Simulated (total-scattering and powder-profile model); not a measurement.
# Thermal motion in the pair distribution function of Cr₂CdS₄

Cr₂CdS₄, cubic, space group Fd3̄m (No. 227), a = 10.217 Å. G(r) was computed for X-rays from the same positions with three strengths of thermal motion, and cut at Q = 24 Å⁻¹.

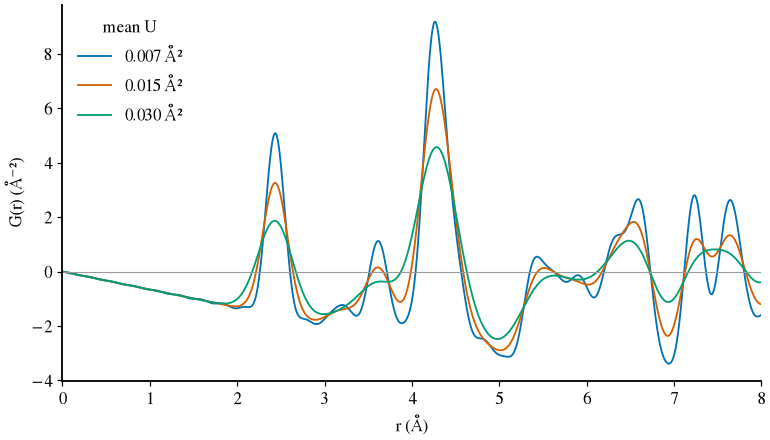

The highest peak shown, at 4.26 Å, sinks from 9.2 to 4.6 Å⁻² as the mean square displacement of the atoms (along one direction) goes from 0.007 to 0.030 Å². A pair's distance spreads by the displacements of both atoms, so its peak has the variance Uᵢ + Uⱼ; the number of pairs, and with it the area, stays. The model lets near neighbours move partly together, which keeps the first peaks sharper than the far ones.
